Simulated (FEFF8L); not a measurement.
# EXAFS of YbNi₂ at the Ni K edge

YbNi₂, cubic, space group Fd3̄m (No. 227), a = 7.099 Å. The EXAFS of the Ni atoms was computed with FEFF from the structure: scattering paths within 5.2 Å, amplitude factor 0.9. Left: the oscillations, weighted by k². Right: the size of their Fourier transform over k from 3 to 11 1/Å. Ticks at the foot mark the neighbours' distances.

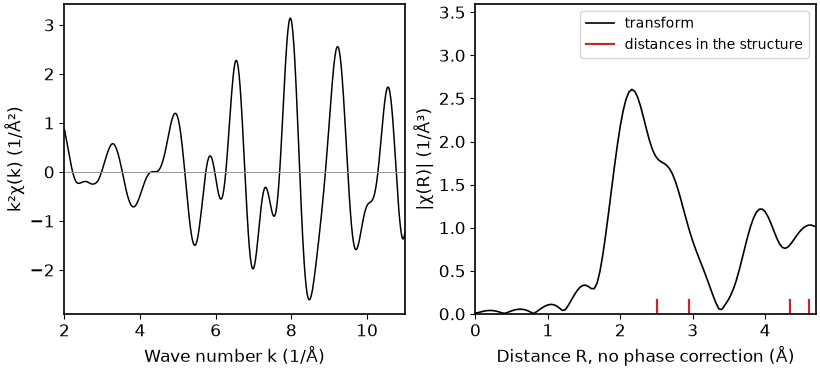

The nearest neighbours are six Ni at 2.51 Å, six Yb at 2.94 Å, 12 Ni at 4.35 Å and eight Yb at 4.61 Å. The transform's peaks needn't stand at these distances: no phase correction is made, shells interfere, scattering over several neighbours adds peaks of its own, and a heavy neighbour alone can give two peaks. The curves are for 77 K; the thermal damping follows a Debye model with 280 K, an assumed value. As all pairs share one Debye temperature, stiff bonds come out too soft and soft ones too stiff.

Measured cost of this study's runs, whether or not they are used above (FEFF8L, YbNi2, core hole full), all on 1 thread of Arm Neoverse V2, shared host:

| run | wall time |
| --- | --- |
| EXAFS paths | 23 s |
| EXAFS from stored paths | 0.06 s |

Each time is that of one step. Some steps read the files of earlier runs, which need not all be listed here.
